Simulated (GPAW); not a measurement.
# N K ELNES/XANES of TaN (P6_3/mmc) from DFT, part 2 of 3

What does one-electron theory with a core hole give for the N K edge of TaN (P6_3/mmc)?

GPAW 26.7.0; X-ray absorption from dipole matrix elements to empty bands, plane-wave PAW LDA.

So far. Step 2 (The field without a hole): The mesh shows no gap, so the system is treated as a metal and the core electron is put at the Fermi level (neutral cell). Step 3 (Spectrum without a core hole, N atom 3): Main maxima below 24 eV (height): 0.6 eV (1.13), 7.3 eV (2.39) and 11.7 eV (1.50). A K edge sees empty p states; the first features are N p mixed into the empty d states of the Ta neighbours, and the broad ones above probably into the cations' higher empty bands.

## 5. Spectrum with XCH, N atom 3

The holes are 5.8 Å apart. In GPAW the data set carries the hole's charge, so charge=0 means a charged cell and charge=-1 a neutral one. The excited electron is kept in the cell, where it fills the lowest empty states and screens the hole. After the field has converged, empty bands are computed with the density fixed and the dipole matrix elements are summed.

File xas.py:

```python
import numpy as np
from ase import Atoms
from ase.parallel import parprint, paropen
from gpaw import GPAW, PW, FermiDirac, Mixer, MixerDif, setup_paths
from gpaw.test import gen
setup_paths.insert(0, '.')
gen('N', name='fch1s', xcname='LDA', corehole=(1, 0, 1), write_xml=True)
from gpaw.mpi import world
world.barrier()

atoms = Atoms('Ta8N8',
    cell=[[-3.048, 0, -4.918],
     [3.048, 0, -4.918],
     [3.048, -5.27929086, 0]],
    scaled_positions=[[0.75, 0.75, 0],
     [0.75, 0.75, 0.5],
     [0.25, 0.25, 0],
     [0.25, 0.25, 0.5],
     [0, 0, 0],
     [0, 0, 0.5],
     [0.5, 0.5, 0],
     [0.5, 0.5, 0.5],
     [0.29166667, 0.95833333, 0.83333333],
     [0.29166667, 0.95833333, 0.33333333],
     [0.79166667, 0.45833333, 0.83333333],
     [0.79166667, 0.45833333, 0.33333333],
     [0.70833333, 0.04166667, 0.66666667],
     [0.70833333, 0.04166667, 0.16666667],
     [0.20833333, 0.54166667, 0.66666667],
     [0.20833333, 0.54166667, 0.16666667]],
    pbc=True)
atoms.calc = calc = GPAW(legacy_gpaw=True, mode=PW(500, force_complex_dtype=True), xc='LDA', setups={8: 'fch1s'},
    kpts={'size': (4, 4, 4), 'gamma': True}, occupations=FermiDirac(0.1),
    charge=-1, mixer=Mixer(0.1, 5, 50), maxiter=150,
    convergence={'density': 0.0001, 'eigenstates': 1e-6}, txt='scf.txt')
energy = atoms.get_potential_energy() + calc.get_reference_energy()
ef = calc.get_fermi_level()
out = dict(energy=energy, fermi=ef, forces=atoms.get_forces().tolist())
parprint(f'all-electron energy {energy:.4f} eV, Fermi level {ef:.4f} eV')
ev = np.array([[calc.get_eigenvalues(k, s) for k in range(len(calc.get_ibz_k_points()))] for s in range(calc.get_number_of_spins())])
out['homo'], out['lumo'], out['counts'] = ev[ev < ef].max(), ev[ev > ef].min(), sorted(set((ev < ef).sum((0, 2)).tolist()))
out['filled'] = (ev[:, 0] < ef).sum(1).tolist()

from ase.units import Ha
from gpaw.xas import dipole_matrix_elements
nb = int(calc.get_number_of_electrons() / 2) + 137
top, nb = nb, nb + 8 + nb // 12
nscf = calc.fixed_density(kpts={'size': (5, 5, 5), 'gamma': True}, nbands=nb,
    convergence={'bands': top, 'eigenstates': 5e-3}, maxiter=60, txt='nscf.txt')
cell = atoms.cell.array
ops = [cell.T @ U.T @ np.linalg.inv(cell.T) for U in nscf.wfs.kd.symmetry.op_scc]
E = np.arange(-6, 34, 0.1)
fwhm = np.interp(E, [4, 25], [0.9, 3.5])
Y, X, zero, highest = 0, 0, 1e9, 1e9
for spin in range(nscf.get_number_of_spins()):
    wfs = nscf.wfs
    mine = wfs.bd.get_slice()  # this rank's bands
    A = dipole_matrix_elements(wfs.setups[8])
    eps = np.zeros((wfs.kd.nibzkpts, nb))
    d = np.zeros((3, A.shape[1], wfs.kd.nibzkpts, nb), complex)
    for kpt in wfs.kpt_u:
        if kpt.s == spin and 8 in kpt.P_ani:
            eps[kpt.k, mine] = kpt.eps_n * Ha
            d[:, :, kpt.k, mine] = (kpt.weight * wfs.nspins / 2) ** 0.5 * np.inner(A, kpt.P_ani[8])
    world.sum(eps)
    world.sum(d)
    T = np.einsum('amkn,bmkn->abkn', d, d.conj()).real
    T = sum(np.einsum('ai,ijkn,bj->abkn', R, T, R) for R in ops) / len(ops)
    empty = eps > ef
    zero, highest = min(zero, eps[empty].min()), min(highest, eps[:, top - 1].min())
    lines = [(eps, T, empty)] if spin == 0 else lines + [(eps, T, empty)]
for eps, T, empty in lines:
    f = np.einsum('aakn->akn', T).reshape(3, -1)
    x = eps.ravel() - zero
    w = np.interp(x, E, fwhm) / 2.35482
    g = np.exp(-0.5 * ((E[:, None] - x) / w) ** 2) / (w * (2 * np.pi) ** 0.5)
    Y = Y + (f * empty.ravel()) @ g.T
    X = X + (f * ~empty.ravel()) @ g.T
out.update(E=E.round(2).tolist(), xas=Y.tolist(), xes=X.tolist(), zero=zero, valid=highest - zero, nk=len(eps), nb=nb)
for i in range(0, len(E), 10):
    parprint(f'{E[i]:7.2f}', *(f'{v:10.3e}' for v in Y[:, i]))
import json
with paropen('out.json', 'w') as f:
    json.dump(out, f)
```

Launch:

```sh
$ OMP_NUM_THREADS=1 mpirun -n 4 gpaw python xas.py
```

Numbers of over 12 decimals in the logs are rounded to 6 here.

What it wrote:

```text
Input parameters:
  charge: -1
  convergence: {density: 0.0001,
                eigenstates: 1e-06}
  kpts: {gamma: True,
         size: (4, 4, 4)}
  maxiter: 150
  mixer: {backend: pulay,
          beta: 0.1,
          method: separate,
          nmaxold: 5,
          weight: 50}
  mode: {ecut: 500.0,
         force_complex_dtype: True,
         name: pw}
  occupations: {fixmagmom: False,
                name: fermi-dirac,
                width: 0.1}
  setups: {8: fch1s}

Initialize ...

[... PAW data sets ...]

Reference energy: -3402728.811954  # eV

Spin-paired calculation

[... convergence settings ...]
Symmetries present (total): 1
  [... symmetry matrices ...]

64 k-points: 4 x 4 x 4 Monkhorst-Pack grid + [1/8,1/8,1/8]
36 k-points in the irreducible part of the Brillouin zone
       k-points in crystal coordinates                weights
   0:     0.00000000    0.00000000    0.00000000          1/64
   1:     0.00000000    0.00000000    0.25000000          2/64
   2:     0.00000000    0.00000000    0.50000000          1/64
   3:     0.00000000    0.25000000   -0.25000000          2/64
   4:     0.00000000    0.25000000    0.00000000          2/64
   5:     0.00000000    0.25000000    0.25000000          2/64
   6:     0.00000000    0.25000000    0.50000000          2/64
   7:     0.00000000    0.50000000    0.00000000          1/64
   8:     0.00000000    0.50000000    0.25000000          2/64
   9:     0.00000000    0.50000000    0.50000000          1/64
          ...
  35:     0.50000000    0.50000000    0.50000000          1/64

Wave functions: Plane wave expansion
  Cutoff energy: 500.000 eV
  Number of coefficients (min, max): 3984, 4031
  Pulay-stress correction: 0.000000 eV/Ang^3 (de/decut=0.000000)
  Using FFTW library
  Wavefunction extrapolation:
    Improved wavefunction reuse through dual PAW basis

Occupation numbers: Fermi-Dirac:
  width: 0.1000  # eV

Eigensolver
   Davidson(niter=2)

Densities:
  Coarse grid: 30*30*32 grid
  Fine grid: 60*60*64 grid
  Total Charge: 0.000000

Density mixing:
  Method: separate
  Backend: pulay
  Linear mixing parameter: 0.1
  old densities: 5
  Width of damping distribution: 1.1
  Damping of long wavelength oscillations: 50

[... Hamiltonian set-up ...]
Number of atoms: 16
Number of atomic orbitals: 136
Number of bands in calculation: 91
Number of valence electrons: 145
Bands to converge: occupied

... initialized

Initializing position-dependent things.

Density initialized from atomic densities
Creating initial wave functions:
  91 bands from LCAO basis set

              Ta
                Ta

              Ta
                Ta
         N       N
           N  Ta   N
                Ta
            N       N
              Ta
               NTa    N

Atomic positions and initial magnetic moments

Positions:
   0 Ta     0.000000    0.000000   -7.377000    ( 0.0000,  0.0000,  0.0000)
   1 Ta     1.524000   -2.639645   -7.377000    ( 0.0000,  0.0000,  0.0000)
   2 Ta     0.000000    0.000000   -2.459000    ( 0.0000,  0.0000,  0.0000)
   3 Ta     1.524000   -2.639645   -2.459000    ( 0.0000,  0.0000,  0.0000)
   4 Ta     0.000000    0.000000    0.000000    ( 0.0000,  0.0000,  0.0000)
   5 Ta     1.524000   -2.639645    0.000000    ( 0.0000,  0.0000,  0.0000)
   6 Ta     0.000000    0.000000   -4.918000    ( 0.0000,  0.0000,  0.0000)
[...]
13 N     -1.524000   -0.879882   -3.688500    ( 0.0000,  0.0000,  0.0000)
  14 N      3.048000   -3.519527   -3.688500    ( 0.0000,  0.0000,  0.0000)
  15 N      1.524000   -0.879882   -3.688500    ( 0.0000,  0.0000,  0.0000)

Unit cell:
           periodic     x           y           z      points  spacing
  1. axis:    yes   -3.048000    0.000000   -4.918000    30     0.1551
  2. axis:    yes    3.048000    0.000000   -4.918000    30     0.1551
  3. axis:    yes    3.048000   -5.279291    0.000000    32     0.1650

  Lengths:   5.785934   5.785934   6.096000
  Angles:   74.728251 105.271749  63.578300

Effective grid spacing dv^(1/3) = 0.1765

iter:   1  -197.747024
iter:   2  -188.636747   -0.61  -1.03
iter:   3  -180.971958   -0.19  -1.13
iter:   4  -180.829168   -1.06  -1.43
iter:   5  -180.745529   -1.72  -1.50
iter:   6  -180.640448   -1.81  -1.60
iter:   7  -180.639953   -2.53  -2.21
iter:   8  -180.629457c  -2.33  -2.42
iter:   9  -180.622996c  -3.69  -2.61
iter:  10  -180.621545c  -2.95  -2.68
iter:  11  -180.618141c  -3.23  -2.80
iter:  12  -180.616602c  -4.76  -3.10
iter:  13  -180.616424c  -4.26  -3.36
iter:  14  -180.616319c  -5.22  -3.52
iter:  15  -180.616239c  -5.35  -3.68
iter:  16  -180.616226c  -6.19c -3.96
iter:  17  -180.616216c  -6.69c -4.03c

Converged after 17 iterations.

Dipole moment: (0.508379, -0.038197, -0.547833) |e|*Ang

Energy contributions relative to reference atoms: (reference = -3402728.811954)

Kinetic:       +355.070053
Potential:     -316.211200
External:        +0.000000
XC:            -216.302793
Entropy (-ST):   -0.292655
Local:           -3.025949
SIC:             +0.000000
--------------------------
Free energy:   -180.762543
Extrapolated:  -180.616216

Showing only first 2 kpts
 Kpt  Band  Eigenvalues  Occupancy
  0    70     14.40648    2.00000
  0    71     14.47066    2.00000
  0    72     15.32881    1.99812
  0    73     15.33385    1.99802

  1    70     14.68269    2.00000
  1    71     15.14531    1.99970
  1    72     15.81178    1.78900
[...]
Fermi level: 16.02553

No gap
No difference between direct/indirect transitions

Forces in eV/Ang:
  0 Ta   -0.63133   -0.32128   -0.50748
  1 Ta    0.00000   -0.02438    0.03611
  2 Ta    0.63134   -0.32128   -0.50750
  3 Ta    0.00001    0.70055   -0.48417
  4 Ta    0.63135   -0.32128    0.50750
  5 Ta    0.00001    0.70055    0.48417
  6 Ta   -0.63133   -0.32128    0.50748
[...]
13 N     0.00003    0.10519   -0.52391
 14 N     0.00003   -0.07086    0.00016
 15 N     0.00003    0.10520    0.52424
Scalar-relativistic atomic LDA calculation for N (Nitrogen, Z=7)
Core hole in 1s state (1s occupation: 1.0)
300 radial gridpoints.
|------------------------------------------------|
|------------------------------------------------|
[... the atom generator's iteration count ...]

Energy contributions:
-------------------------
Kinetic:      +38.530757
XC:            -4.452581
Potential:    -72.816894
-------------------------
Total:        -38.738717

state      eigenvalue         ekin         rmax
-----------------------------------------------
1s^1.0 :   -16.643762    23.347388        0.145
2s^2.0 :    -1.332146     3.154276        0.915
2p^3.0 :    -0.925852     2.958273        0.782
-----------------------------------------------
(units: Bohr and Hartree)

Generating PAW setup
Kinetic energy of the core from tauc = 23.362075
Cutoffs:
rc(s)=1.140
rc(p)=1.000
rc(d)=1.090
rc(vbar)=1.120
rc(comp)=1.090
rc(nct)=1.140

Kinetic energy of the core states: 23.347388
Charge: 1.0
Core electrons: 1.0
Valence electrons: 5.0
Pseudo-core charge: 0.003881
Shape function alpha=8.417
Pseudo-electron charge 4.904142
state    eigenvalue         norm
--------------------------------
2s(2) :    -1.332146     1.098259
*s    :    -0.332146
2p(3) :    -0.925852     0.901248
*p    :     0.074148
*d    :     0.000000
--------------------------------

Diagonalizing with gridspacing h=0.050

state   all-electron     PAW
-------------------------------
2s:      -1.332146    -1.333594
2p:      -0.925852    -0.929974
*d:                   -0.063788
*f:                   -0.013854
-------------------------------
all-electron energy -3402909.4282 eV, Fermi level 16.0255 eV
[...]
31.00  1.370e-04  1.378e-04  1.224e-04
  32.00  9.708e-05  9.751e-05  1.115e-04
  33.00  6.376e-05  6.347e-05  8.972e-05
```

Wall time 4.6 min (4 MPI ranks of Intel Xeon Platinum 8375C at 2.90GHz (Ice Lake), shared host); peak memory 0.82 GiB.

The N K spectrum, N atom 3, excited-electron core hole (neutral cell) (energy from the lowest empty level; intensity scaled to a mean of 1 over the first 20 eV; polarised curves are means over the symmetry-equivalent atoms):

```tsv
E (eV)	isotropic	ε ⊥ c	ε ∥ c
-2.0	0.00	0.00	0.00
-0.5	0.15	0.11	0.22
1.0	1.22	1.35	0.97
2.5	0.92	0.84	1.08
4.0	1.54	1.74	1.14
5.5	2.66	2.45	3.09
7.0	2.05	1.72	2.70
8.5	0.99	0.97	1.05
10.0	0.69	0.80	0.46
11.5	1.15	1.35	0.73
13.0	0.50	0.47	0.55
14.5	0.43	0.46	0.36
16.0	0.41	0.48	0.27
17.5	0.33	0.33	0.31
19.0	0.27	0.24	0.33
20.5	0.26	0.24	0.30
22.0	0.34	0.32	0.38
23.5	0.56	0.55	0.58
25.0	0.85	0.83	0.89
26.5	1.05	0.97	1.20
28.0	1.17	1.16	1.19
29.5	1.24	1.35	1.02
31.0	1.08	1.12	1.00
```

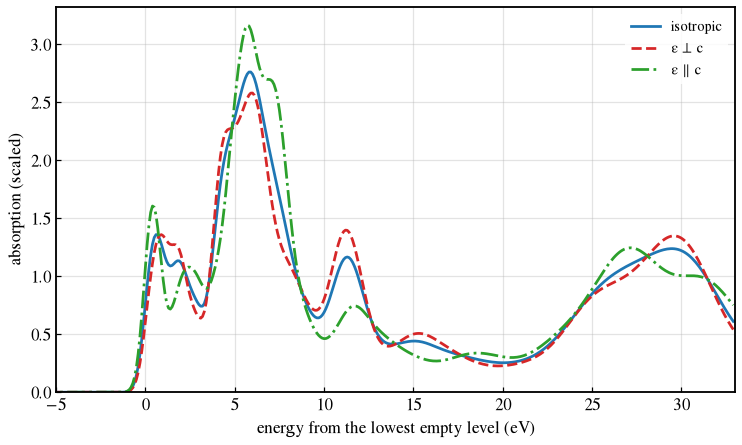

The N K edge, N atom 3, excited-electron core hole (neutral cell): main maxima at 0.6, 5.9 and 11.3 eV.

Main maxima below 24 eV (height): 0.6 eV (1.36), 5.9 eV (2.76) and 11.3 eV (1.17). 

The total-energy difference is 402.73 eV. One term is added: -7.76 eV, since the hole is spin-paired here and a spin-polarised one costs that much less in the free atom (computed apart). The photon energy is then 394.97 eV. The functional leaves an error in such absolute values: in the free atom LDA prices this hole 3.5 eV below PBE (computed apart), and PBE is itself good to a few eV.

## 6. Excitation energy, N atom 3

With the excited electron kept in the cell the system stays neutral, and the energy difference is an excitation energy by itself. In a small cell that electron takes up a good share of the lowest empty band, or all of one, which shifts the value from the true onset. Here the hole and the electron are spin-polarised, as in the real final state.

Changed against the first core-hole run: core hole from spin-paired to spin-polarised.

File scf.py:

```python
import numpy as np
from ase import Atoms
from ase.parallel import parprint, paropen
from gpaw import GPAW, PW, FermiDirac, Mixer, MixerDif, setup_paths
from gpaw.test import gen
setup_paths.insert(0, '.')
gen('N', name='fch1s', xcname='LDA', corehole=(1, 0, 1), write_xml=True)
from gpaw.mpi import world
world.barrier()

atoms = Atoms('Ta8N8',
    cell=[[-3.048, 0, -4.918],
     [3.048, 0, -4.918],
     [3.048, -5.27929086, 0]],
    scaled_positions=[[0.75, 0.75, 0],
     [0.75, 0.75, 0.5],
     [0.25, 0.25, 0],
     [0.25, 0.25, 0.5],
     [0, 0, 0],
     [0, 0, 0.5],
     [0.5, 0.5, 0],
     [0.5, 0.5, 0.5],
     [0.29166667, 0.95833333, 0.83333333],
     [0.29166667, 0.95833333, 0.33333333],
     [0.79166667, 0.45833333, 0.83333333],
     [0.79166667, 0.45833333, 0.33333333],
     [0.70833333, 0.04166667, 0.66666667],
     [0.70833333, 0.04166667, 0.16666667],
     [0.20833333, 0.54166667, 0.66666667],
     [0.20833333, 0.54166667, 0.16666667]],
    magmoms=[0.0, 0.0, 0.0, 0.0, 0.0, 0.0, 0.0, 0.0, 1.0, 0.0, 0.0, 0.0, 0.0, 0.0, 0.0, 0.0],
    pbc=True)
atoms.calc = calc = GPAW(legacy_gpaw=True, mode=PW(500, force_complex_dtype=True), xc='LDA', setups={8: 'fch1s'},
    kpts={'size': (4, 4, 4), 'gamma': True}, occupations=FermiDirac(0.1),
    charge=-1, mixer=MixerDif(0.1, 5, 50), maxiter=150,
    convergence={'density': 0.0001, 'eigenstates': 1e-6}, txt='scf.txt')
energy = atoms.get_potential_energy() + calc.get_reference_energy()
ef = calc.get_fermi_level()
out = dict(energy=energy, fermi=ef, forces=atoms.get_forces().tolist(), magmoms=atoms.get_magnetic_moments().tolist())
parprint(f'all-electron energy {energy:.4f} eV, Fermi level {ef:.4f} eV')
ev = np.array([[calc.get_eigenvalues(k, s) for k in range(len(calc.get_ibz_k_points()))] for s in range(calc.get_number_of_spins())])
out['homo'], out['lumo'], out['counts'] = ev[ev < ef].max(), ev[ev > ef].min(), sorted(set((ev < ef).sum((0, 2)).tolist()))
out['filled'] = (ev[:, 0] < ef).sum(1).tolist()
import json
with paropen('out.json', 'w') as f:
    json.dump(out, f)
```

Launch:

```sh
$ OMP_NUM_THREADS=1 mpirun -n 4 gpaw python scf.py
```

What it wrote:

```text
Input parameters:
  charge: -1
  convergence: {density: 0.0001,
                eigenstates: 1e-06}
  kpts: {gamma: True,
         size: (4, 4, 4)}
  maxiter: 150
  mixer: {backend: pulay,
          beta: 0.1,
          method: difference,
          nmaxold: 5,
          weight: 50}
  mode: {ecut: 500.0,
         force_complex_dtype: True,
         name: pw}
  occupations: {fixmagmom: False,
[...]
2s(2) :    -1.332146     1.098259
*s    :    -0.332146
2p(3) :    -0.925852     0.901248
*p    :     0.074148
*d    :     0.000000
--------------------------------

Diagonalizing with gridspacing h=0.050

state   all-electron     PAW
-------------------------------
2s:      -1.332146    -1.333594
2p:      -0.925852    -0.929974
*d:                   -0.063788
*f:                   -0.013854
-------------------------------
all-electron energy -3402917.3497 eV, Fermi level 16.0276 eV
[key lines of the parts left out:]
Converged after 18 iterations.
Dipole moment: (0.520264, -0.045703, -0.558738) |e|*Ang
Free energy:   -188.683971
Fermi level: 16.02758
```

It took 3 min on 4 MPI ranks; peak memory 0.66 GiB; 12 min of CPU time.

The total-energy difference is 394.81 eV.

## 7. Reference energy of the supercell

The cutoff changes for the next run, so it gets a reference energy of its own.

scf.py, as its differences from that of step 6:

```diff
@@ -6,3 +6,3 @@
 setup_paths.insert(0, '.')
-gen('N', name='fch1s', xcname='LDA', corehole=(1, 0, 1), write_xml=True)
+gen('N', name='nch1s', xcname='LDA', corehole=(1, 0, 0), write_xml=True)
 from gpaw.mpi import world
@@ -30,7 +30,6 @@
      [0.20833333, 0.54166667, 0.16666667]],
-    magmoms=[0.0, 0.0, 0.0, 0.0, 0.0, 0.0, 0.0, 0.0, 1.0, 0.0, 0.0, 0.0, 0.0, 0.0, 0.0, 0.0],
     pbc=True)
-atoms.calc = calc = GPAW(legacy_gpaw=True, mode=PW(500, force_complex_dtype=True), xc='LDA', setups={8: 'fch1s'},
+atoms.calc = calc = GPAW(legacy_gpaw=True, mode=PW(160, force_complex_dtype=True), xc='LDA', setups={8: 'nch1s'},
     kpts={'size': (4, 4, 4), 'gamma': True}, occupations=FermiDirac(0.1),
-    charge=-1, mixer=MixerDif(0.1, 5, 50), maxiter=150,
+    charge=0, mixer=Mixer(0.1, 5, 50), maxiter=150,
     convergence={'density': 0.0001, 'eigenstates': 1e-6}, txt='scf.txt')
@@ -38,3 +37,3 @@
 ef = calc.get_fermi_level()
-out = dict(energy=energy, fermi=ef, forces=atoms.get_forces().tolist(), magmoms=atoms.get_magnetic_moments().tolist())
+out = dict(energy=energy, fermi=ef, forces=atoms.get_forces().tolist())
 parprint(f'all-electron energy {energy:.4f} eV, Fermi level {ef:.4f} eV')
```

What it wrote:

```text
Input parameters:
  convergence: {density: 0.0001,
                eigenstates: 1e-06}
  kpts: {gamma: True,
         size: (4, 4, 4)}
  maxiter: 150
  mixer: {backend: pulay,
          beta: 0.1,
          method: separate,
          nmaxold: 5,
          weight: 50}
  mode: {ecut: 160.0,
         force_complex_dtype: True,
         name: pw}
  occupations: {fixmagmom: False,
                name: fermi-dirac,
[...]
2s(2) :    -0.676924     1.071713
*s    :     0.323076
2p(3) :    -0.265967     0.952074
*p    :     0.734033
*d    :     0.000000
--------------------------------

Diagonalizing with gridspacing h=0.050

state   all-electron     PAW
-------------------------------
2s:      -0.676924    -0.677975
2p:      -0.265967    -0.268121
*d:                    0.048644
*f:                    0.076426
-------------------------------
all-electron energy -3403170.5596 eV, Fermi level 16.9864 eV
[key lines of the parts left out:]
Converged after 15 iterations.
Dipole moment: (-0.000000, 0.000000, -0.000000) |e|*Ang
Free energy:    -25.120107
Fermi level: 16.98640
```

It took 24 s on 4 MPI ranks; peak memory 0.24 GiB; 97 s of CPU time.

The run finished; it serves as a test, and its numbers are not taken as the result.

(Continued in part 3 of 3.)

[Banner, clock and machine lines of the logs are left out without a mark of their own.]

[Logs are printed without paths, hosts, clocks, repeated set-up lines and the standing remarks that a program may print on its own settings, such as how far it seeks lower states.]

[Hosts, paths, dates, database ids (printed as entryN), source tags and the programs' standing remarks are cut or masked in the printed files.]

[Lists of maxima count a maximum above −3 eV only where it reaches 4 % of the highest in the window and stands out from its surroundings by 2 % of it (1.5 % where it reaches 55 %); shoulders and weaker maxima are passed over, and of the rest the first, up to two pre-edge ones and the few strongest are named.]
